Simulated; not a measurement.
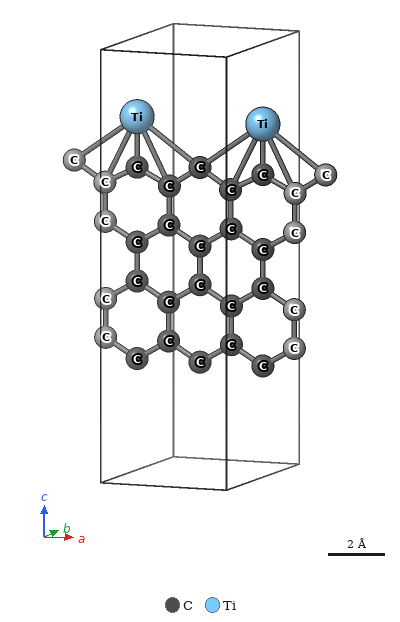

**Figure 1.** The structure as given in the input (ball-and-stick view of the cell of the calculation, with the vacuum cut short, seen slightly off an axis; neighbours outside the cell are drawn fainter). An atom can appear more than once, as a periodic image.

# Single-point calculation, with input and output: TiC16

- system: TiC16 (slab, 17 atoms in the cell)
- method: DFT LDA, scalar-relativistic, plane waves, PAW, spin-polarised

The structure derives from a Materials Project entry. It belongs to a series of runs on one base structure; here: Ti at a top C site, density for the difference. Figures and captions count atoms from 1; the log counts them from 0 in places.

Input
```yaml
crystal:
  lattice:
    - [4.91234032, 0.0, 0.0]
    - [0.0, 8.52380336, 0.0]
    - [0.0, 0.0, 26.4503524755]
  atoms:
    - { symbol: C, position: [0.5, 0.0, 0.3213567762], spin: -0.47 }
    - { symbol: C, position: [1.0, 0.0, 0.3213567762], spin: -0.46 }
    - { symbol: C, position: [0.25, 0.0, 0.3481630465] }
    - { symbol: C, position: [0.75, 0.0, 0.3481630465] }
    - { symbol: C, position: [0.25, 0.0, 0.4017755776] }
    - { symbol: C, position: [0.75, 0.0, 0.4017755776] }
    - { symbol: C, position: [0.0, 0.0, 0.4285818478] }
    - { symbol: C, position: [0.5, 0.0, 0.4285818478] }
    - { symbol: C, position: [0.5, 0.0, 0.4819098112] }
    - { symbol: C, position: [1.0, 0.0, 0.4823790035] }
    - { symbol: C, position: [0.2524463303, 0.0, 0.5085365746] }
    - { symbol: C, position: [0.7475536697, 0.0, 0.5085365746] }
    - { symbol: C, position: [0.2568432776, 0.0, 0.5626434791] }
    - { symbol: C, position: [0.7431567224, 0.0, 0.5626434791] }
    - { symbol: C, position: [0.0, 0.0, 0.5860934075] }
    - { symbol: C, position: [0.5, 0.0, 0.5907708514] }
    - { symbol: Ti, position: [0.0, 0.0, 0.6558678578], spin: 0.87 }
basis:
  ecutwfc: 600.0
  fft_grid_basis: typed
kpoints:
  mp_grid: { grid: [5, 3, 1] }
hamiltonian:
  xc: lda
  pseudopotentials: { kind: paw }
scf:
  occupations: { method: gaussian, width: 0.1 }
output:
  forces: true
  eigenvalues: true
  populations: true
  write_density: true
  volumetric_format: npy
  bader: true
efield:
  axis: 3
  dipole_correction: true
  ramp_width: 0.04
magnetization:
  spin_polarized: true
checkpoint:
  read: start.run
  write: ck
  compress: false
  write_wavefunctions: false
  write_every: 100000
```

Launch command:
```bash
dft run input.yaml --threads 4 --pin off --max-ram 8847MiB --backend cpu --events-out ev --progress --plain --runs-dir out
```

What the program printed
```
Warning: checkpoint.read: spin seed differs: saved 7b6150e4bcf7…, current 59e4c7b6f967…; the loaded state replaces the seed-built initial guess (but the starting_ns of a DFT+U solve that opens without the state's occupation matrices), so the run may converge into the producing seed's basin, or, where the symmetry group that follows from this deck's starting moments and starting_ns does not hold the saved magnetisation, lose that magnetisation at its first build. Where atoms have moved since the state was saved, this difference can also decide whether moments are moved with them. A self-consistent run of this deck without the state starts from its starting moments and, under a DFT+U term, its starting_ns
Engine: dft, aarch64-unknown-linux-gnu
Pseudopotentials: kind: paw
Pseudopotential: C, paw, valence charge 4, recommended cutoff 420 eV (normal), C.paw
Pseudopotential: Ti, paw, valence charge 12, recommended cutoff 420 eV (normal), Ti.paw
Functional definition: SPW92
  exchange = slater_x
  correlation = pw_c
Crystal: 17 atoms, lattice volume = 1107.524 Å³
Basis set: ecut = 600 eV, 36901 PW (Γ)
Bands: 56, of which v1, the nominal top of the filled ones, is band 38 counted from 1 (37 counted from 0)
Symmetry: 4 space group operations
k-points: 6 of 15
Non-local potential: C, projectors of the file, l = 0: 2, l = 1: 2, l = 2: 1
Non-local potential: Ti, projectors of the file, l = 0: 3, l = 1: 2, l = 2: 3, l = 3: 1
PAW form: soft (Blöchl's): semilocal exchange-correlation on the pseudo side does not see the compensation charge
PAW frozen core: C, regenerated for the run's functional, and the local potential with it (the file was generated under x = pbe(κ = 0.804, μ = 0.2195149727645171), c = pbe(β = 0.06672455060314922))
PAW frozen core: Ti, regenerated for the run's functional, and the local potential with it (the file was generated under x = pbe(κ = 0.804, μ = 0.2195149727645171), c = pbe(β = 0.06672455060314922))
PAW one-centre angular grid: C, 110 points (default); XC on 64 Gauss nodes
PAW one-centre angular grid: Ti, 590 points (default); XC on 64 Gauss nodes
Initial density: read from a saved state, or passed on in memory by an earlier SCF of this step, an earlier step, the calling program or the single point that the run made first
Stability of the state it starts from, as read at its close in the collinear treatment: not read negative (Ritz values of 1 − χ₀K, real part plus size of imaginary part, from 0.57 to 1.1, by its mixing steps under the symmetry group of the SCF that read it); its run was given moments
Starting moments: Σ|m| = 1.8 μB on 3 of 17 sites; this step starts from the density that it was given
Initial wavefunctions: pseudopotential atomic-orbital guess
Functional: x = slater, c = lda
iter 1 solved again at ethr=2.28e-6 eV; its pass at ethr=3.10e-3 eV (dr2=1.73e-3 eV) is discarded
SCF iter   1: F=—  HF=-6323.198082 eV  |F-HF|=—  |Δ(HF+E_count)|=         —  Δρ=8.62e-7 (↑8.62e-7 ↓5.56e-7)  dr2=2.90e-8  dr2_m=1.34e-9  M=-0.976 μB ∫|m|=4.613 μB  β_m=1.20  ethr=2.28e-6  p=0.508 e·Å  D=8.30e-2 V/Å  ΔV_dip=-2.19 eV  dr2_dipole=8.83e-9  V_vac-E_F(+/−)=3.08/5.28 eV  ⟨swp⟩=4.3  Hψ=6742  notcnv=0
efield: sawtooth ramp at fractional position 0.9800 (handed on by an earlier solve), width 0.0400; the density the first Hamiltonian is built on has a dipole p = 0.508 e·Å; the dipole correction subtracts the counter field D = 8.30e-2 V/Å, which shifts the + side's vacuum level by -2.19 eV against the − side's; the planar-averaged density in the ramp window peaks in size at 4.5e-8 e/Å³
eigensolver tolerance schedule: the retry pair's looser diagonalisation over-reported the residual by 59756.55 of it (diagonalisation noise at an unbounded share of the residual, at the tolerance the schedule requests for it); recorded, not acted on — ethr = c·dr2/N_el stays at c = 1.0e-1
preconditioner: auto → LDOS  [metal: Δε(μ)=0.076 eV  Ē_g=10.726 eV  σ=0.100 eV  W_gap=0.40  n_scr=104 (ndim 8)  ℏωp=9.1 eV  f_vac=0.761  D(μ)=10.02/eV (n_scr^D=30)]
spin=Collinear: LDOS preconditioning applied to the charge; magnetization (m = ρ↑ − ρ↓) channel mixes plain (no charge-response kernel on spin).
SCF iter   2: F=—  HF=-6323.198217 eV  |F-HF|=—  |Δ(HF+E_count)|=   1.35e-4  Δρ=1.08e-6 (↑1.08e-6 ↓4.09e-7)  dr2=1.16e-7  dr2_m=2.06e-9  M=-0.976 μB ∫|m|=4.613 μB  β_m=0.30  ethr=3.82e-11  p=0.508 e·Å  D=8.30e-2 V/Å  ΔV_dip=-2.19 eV  dr2_dipole=4.39e-8  V_vac-E_F(+/−)=3.08/5.28 eV  ⟨swp⟩=19.3  Hψ=3866  notcnv=0
density mixer auto → msr1: a metal under ldos (density of states about μ 0.95 of a free-electron gas's, 104 screened modes)
SCF iter   3: F=-6323.198217 eV  HF=-6323.198217 eV  |F-HF|=8.02e-8  |Δ(HF+E_count)|=  7.35e-10  Δρ=8.06e-7 (↑8.06e-7 ↓2.50e-7)  dr2=6.17e-8  dr2_m=1.11e-9  M=-0.976 μB ∫|m|=4.613 μB  ethr=3.82e-11  p=0.508 e·Å  D=8.30e-2 V/Å  ΔV_dip=-2.19 eV  dr2_dipole=2.32e-8  V_vac-E_F(+/−)=3.08/5.28 eV  ⟨swp⟩=1.2  Hψ=1449  notcnv=0
SCF 1 converged in 3 iterations: F = -6323.198217 eV  dr2 = 6.17e-8
  greatest PAW one-centre occupation: 0.999 electrons in one spin orbital (limit 2), on the Ti atom at site 16 (counted from 0), in its partial waves of l = 0
SCF converged after 3 iterations
Magnetization: -0.9762 μB (37.5119 up, 38.4881 down)
Absolute magnetization: 4.6165 μB (∫|ρ↑−ρ↓|, with the PAW one-centre terms)
Spin contamination: 1.4956 ħ² per cell (⟨S²⟩ above its minimum at these occupations)
Per-site moments (μB) at R_I (Å): [(-0.4241380863303589, 0.5849540920916998), (-0.42159566184549707, 0.5849540920916998), (-0.004656931310325745, 0.584954017188216), (-0.004656931310325716, 0.584954017188216), (-0.05934548057352345, 0.584954017188216), (-0.0593454805735234, 0.584954017188216), (0.004471486499757651, 0.5849540915461614), (0.005284760502921055, 0.5818491643513571), (-0.00943363738449925, 0.5796823681282243), (-0.012008563152031606, 0.5857714134958502), (-0.00246542582109331, 0.5796823681282243), (-0.0024654258210933143, 0.5796823681282244), (0.0008927741115647659, 0.5799421349489238), (0.000892774111564778, 0.579942134948924), (-0.039558853083676696, 0.5799421349489238), (-0.042341994769616594, 0.5804770277566358), (0.7872948010124577, 0.7612930067404435)]
Free energy (F): -6323.198217 eV
Harris-Foulkes:  -6323.198217 eV  (|F-HF|=8.02e-8)
Internal energy: -6323.148133 eV  (E = F + TS)
E sigma→0 (E₀):  -6323.173175 eV
Entropy (-TS):   -0.050083 eV (-2.946 meV/atom)
Fermi energy:    -2.585606 eV
Dipole field:    D = 0.082898 V/Å  (p = 0.507382 e·Å, saw-weighted, corrected)
Work function:   Φ+ = 3.0813 eV   Φ− = 5.2739 eV
Levels:          The Fermi level and band energies are counted from a zero that moves with the ramp; work functions are not
--- Per-component energies (eV) ---
  E_band       = -1059.763539
  E_kinetic    = 1713.279735
  E_local      = -31742.106886  (includes V_loc(G=0)·N_el)
  E_nonlocal   = 473.708128
  E_hartree    = 14921.227185
  E_xc         = -846.182610
  E_vxc        = -1052.942261  (∫ρ·V_xc dr)
  E_paw        = -2470.488052  (= ΣΔE_a)
  E_vpaw       = -296.383948  (= ΣTr[D̂ρ^β])
  E_aug_tail   = 0.000055  (compensation charges beyond the density's cutoff)
  E_efield     = 0.021030  (sawtooth field / dipole correction)
  E_vefield    = 2.227096  (∫n·V_field dr)
  E_ewald      = 11626.062010
  E_core_change = 1.331270  (= ΣΔE_core)
  E_smearing   = -0.050083  (= −TS)
  E_closure    = 0.000000  (closes the sum)
  Σ components = -6323.198217   (vs F -6323.198217, Δ=0.00e0)
--- Forces (eV/Å), atoms counted from 1 ---
  atom   1  C      0.00000000     0.00000000     2.85184841
  atom   2  C     -0.00000000     0.00000000     2.80638117
  atom   3  C      0.00656599    -0.00000000    -3.22472879
  atom   4  C     -0.00656599     0.00000000    -3.22472879
  atom   5  C      0.07353533    -0.00000000     0.93522033
  atom   6  C     -0.07353533     0.00000000     0.93522033
  atom   7  C      0.00000000    -0.00000000    -0.22872947
  atom   8  C     -0.00000000    -0.00000000    -0.85420399
  atom   9  C     -0.00000000    -0.00000000     0.00585771
  atom  10  C      0.00000000    -0.00000000     0.00101639
  atom  11  C      0.01078336    -0.00000000    -0.00332977
  atom  12  C     -0.01078336     0.00000000    -0.00332977
  atom  13  C     -0.00798058     0.00000000     0.00387535
  atom  14  C      0.00798058    -0.00000000     0.00387535
  atom  15  C      0.00000000    -0.00000000    -0.00526886
  atom  16  C      0.00000000     0.00000000     0.00165544
  atom  17  Ti    -0.00000000     0.00000000    -0.00038217
  max |Σ_I F_I| component: 2.49e-4 eV/Å
--- Band table (eV; the first three rows and the last of 12) ---
  k-point 0 ↑: bands = ["-59.9451", "-36.7674", "-36.4964", "-36.4547", "-21.4841", "-20.4455", "-18.8799", "-17.2522", "-17.2329", "-16.9740", "-16.6239", "-15.7292", "-14.7640", "-14.5887", "-13.8049", "-13.3455", "-13.0663", "-10.8418", "-10.5528", "-10.0407", "-9.7596", "-9.3356", "-8.6727", "-8.5953", "-7.7213", "-7.6969", "-7.1341", "-6.5977", "-5.7420", "-5.5015", "-5.4278", "-5.0392", "-5.0241", "-4.8032", "-4.3977", "-3.2316", "-2.9142", "-2.5031", "-2.4791", "-2.4317", "-2.4271", "-1.8790", "-1.6113", "-1.3606", "-0.8790", "-0.4550", "-0.3919", "-0.0608", "0.2105", "0.6047", "0.9243", "0.9567", "1.3668", "1.8130", "2.1088", "2.3048"]
  k-point 1 ↑: bands = ["-59.9451", "-36.7674", "-36.4964", "-36.4547", "-21.4841", "-20.4455", "-18.8799", "-17.2522", "-17.2329", "-16.9740", "-16.6239", "-15.7293", "-14.7640", "-14.5887", "-13.8049", "-13.3455", "-13.0663", "-10.8418", "-10.5528", "-10.0407", "-9.7598", "-9.3356", "-8.6730", "-8.5953", "-7.7213", "-7.6969", "-7.1345", "-6.5977", "-5.7420", "-5.5018", "-5.4278", "-5.0393", "-5.0242", "-4.8032", "-4.3937", "-3.2328", "-2.8961", "-2.5031", "-2.4793", "-2.4304", "-2.4271", "-1.8675", "-1.6128", "-1.3859", "-0.8644", "-0.6447", "-0.3922", "-0.0611", "0.2103", "0.6917", "0.9107", "1.3536", "1.4518", "1.9239", "2.0718", "2.3312"]
  k-point 2 ↑: bands = ["-59.9451", "-36.7676", "-36.4964", "-36.4547", "-21.3080", "-20.2722", "-18.7294", "-18.7001", "-17.7378", "-16.8228", "-16.3793", "-15.2291", "-14.5518", "-14.3447", "-13.6708", "-13.0029", "-11.6241", "-11.3670", "-10.7720", "-9.5466", "-9.4855", "-9.3244", "-9.1813", "-8.4637", "-8.4180", "-7.8242", "-7.2467", "-6.9335", "-6.5255", "-6.4125", "-5.6290", "-5.3427", "-5.2805", "-4.4446", "-4.2568", "-3.0650", "-2.8868", "-2.5316", "-2.4954", "-2.4688", "-2.3777", "-1.9162", "-1.8581", "-1.5342", "-0.8980", "-0.4127", "-0.2388", "0.8072", "0.8147", "1.0221", "1.1574", "1.4345", "1.6780", "2.0409", "2.0661", "2.3487"]
  k-point 5 ↓: bands = ["-58.8819", "-35.7325", "-35.5975", "-35.2284", "-20.8686", "-19.9999", "-19.9161", "-19.0623", "-18.4263", "-17.6054", "-16.5915", "-15.8257", "-13.7558", "-13.5564", "-12.6282", "-12.2207", "-11.3559", "-11.0975", "-10.9924", "-10.2954", "-10.0400", "-9.7682", "-9.3275", "-8.9902", "-8.4173", "-8.1325", "-8.0068", "-7.9639", "-7.9586", "-7.0079", "-6.5526", "-5.5934", "-5.0291", "-4.9033", "-4.6562", "-4.3927", "-3.9959", "-3.9284", "-1.8009", "-1.7458", "-1.6610", "-1.4877", "-1.2230", "-0.8452", "-0.2180", "-0.1508", "0.7063", "0.8576", "1.0928", "1.8399", "2.1527", "2.3362", "2.3539", "2.6481", "2.7774", "2.9619"]
--- Löwdin populations: 17 sites ---
  site symbol       q [e]    m [muB]
     0      C      3.9199    -1.1923
     1      C      3.9215    -1.1845
     2      C      3.9854     0.0891
     3      C      3.9854     0.0891
     4      C      3.9509    -0.1347
     5      C      3.9509    -0.1347
     6      C      3.9599     0.0209
     7      C      3.9576     0.0228
     8      C      3.9543    -0.0224
     9      C      3.9484    -0.0287
    10      C      3.9694    -0.0050
    11      C      3.9694    -0.0050
    12      C      3.9580     0.0085
    13      C      3.9580     0.0085
    14      C      4.1612    -0.1098
    15      C      4.3078    -0.1169
    16     Ti     11.3665     1.7274
  spilling = 0.010204 (of n_electrons = 76.000000)
--- Bader charges: 17 sites ---
  site symbol  charge [e]  shift [e]    m [muB]
     0      C     -0.0382     0.0012    -1.0955
     1      C     -0.0384     0.0012    -1.0886
     2      C      0.0140     0.0009    -0.0320
     3      C      0.0140     0.0009    -0.0320
     4      C      0.0102     0.0006    -0.1135
     5      C      0.0102     0.0006    -0.1135
     6      C      0.0048     0.0005     0.0071
     7      C      0.0053     0.0003     0.0092
     8      C      0.0085     0.0001    -0.0196
     9      C      0.0003     0.0012    -0.0251
    10      C     -0.0067     0.0001    -0.0057
    11      C     -0.0067     0.0001    -0.0057
    12      C     -0.0029     0.0024    -0.0017
    13      C     -0.0030     0.0024    -0.0017
    14      C     -0.4437     0.0022    -0.0433
    15      C     -0.4620     0.0056    -0.0649
    16     Ti      0.9344     0.0031     1.6502
  estimated error of the sums over rays = 5.5e-4 e
```

File populations.tsv
```
# site	symbol	l	j	q_up	q_dn
# orbitals = lowdin
# n_electrons = 76.000000
# spilling = 0.010204
0	C	0_2S	-	0.446815	0.631107
0	C	1_2P	-	0.917017	1.924993
1	C	0_2S	-	0.448905	0.631107
1	C	1_2P	-	0.919603	1.921916
2	C	0_2S	-	0.454985	0.445206
2	C	1_2P	-	1.582281	1.502970
3	C	0_2S	-	0.454985	0.445206
3	C	1_2P	-	1.582281	1.502970
4	C	0_2S	-	0.442409	0.458689
4	C	1_2P	-	1.465666	1.584111
5	C	0_2S	-	0.442409	0.458689
5	C	1_2P	-	1.465666	1.584111
6	C	0_2S	-	0.448006	0.448055
6	C	1_2P	-	1.542408	1.521424
7	C	0_2S	-	0.446866	0.446734
7	C	1_2P	-	1.543339	1.520688
8	C	0_2S	-	0.443478	0.445204
8	C	1_2P	-	1.522445	1.543161
9	C	0_2S	-	0.449382	0.451482
9	C	1_2P	-	1.510466	1.537053
10	C	0_2S	-	0.450517	0.451205
10	C	1_2P	-	1.531680	1.535977
11	C	0_2S	-	0.450517	0.451205
11	C	1_2P	-	1.531680	1.535977
12	C	0_2S	-	0.451356	0.448593
12	C	1_2P	-	1.531889	1.526118
13	C	0_2S	-	0.451356	0.448593
13	C	1_2P	-	1.531889	1.526118
14	C	0_2S	-	0.499028	0.508354
14	C	1_2P	-	1.526691	1.627139
15	C	0_2S	-	0.537614	0.554213
15	C	1_2P	-	1.557849	1.658150
16	Ti	0_3S	-	0.979035	0.980655
16	Ti	0_4S	-	0.577371	0.240535
16	Ti	1_3P	-	2.985804	2.986284
16	Ti	2_3D	-	2.004734	0.612056
```

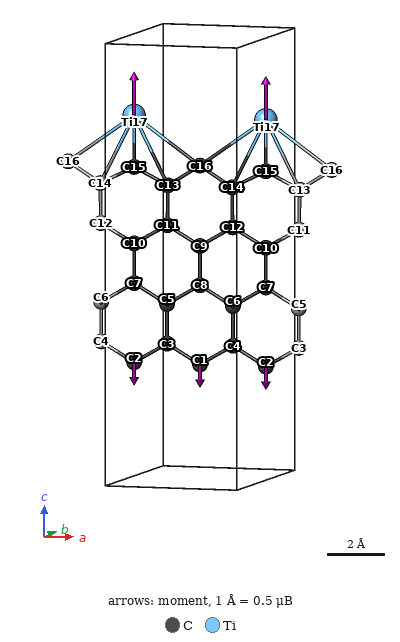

**Figure 2.** Magnetic moments of the sites as pink arrows (ball-and-stick view of the cell of the calculation, with the vacuum cut short, seen slightly off an axis; neighbours outside the cell are drawn fainter; atoms are numbered from 1 in the order of the input); small moments hardly show. The run is collinear, so the axis drawn is arbitrary. Site moments: Ti17 (0.79 μB); C1, C2 (−0.42 μB); C5, C6 (−0.06 μB). They are counted near the atoms and needn't add up to the moment of the cell.

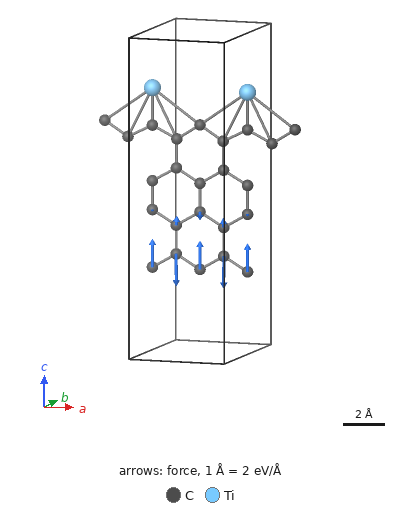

**Figure 3.** Forces on the atoms as blue arrows (ball-and-stick view of the cell of the calculation, with the vacuum cut short, seen slightly off an axis; bonded neighbours outside the cell are drawn too); the smallest are left out. The largest act on C3, C4 (3.22 eV/Å); C1 (2.85 eV/Å); C2 (2.81 eV/Å). Atoms are counted from 1 in the order of the input and aren't labelled in the picture. The geometry is not a stationary point of this energy.

Summary

```tsv
quantity	value
outcome	converged
electrons treated	76
free energy	−6323.1982 eV
work function, top face	3.08 eV
work function, bottom face	5.27 eV
Fermi energy	−2.586 eV
gap on the k-point mesh	none (metallic)
net moment of the cell	−0.98 μB
integrated absolute moment	4.62 μB
work function (upper face)	3.08 eV
largest force (length of the vector)	3.225 eV/Å
hardware	4 threads of Arm Neoverse V2, 128 GiB of memory available, shared host
wall time	1.8 min (CPU time 6.6 min)
peak memory	2.8 GiB
```

Remarks

Warnings of the run: the state was not tested for a lower one.
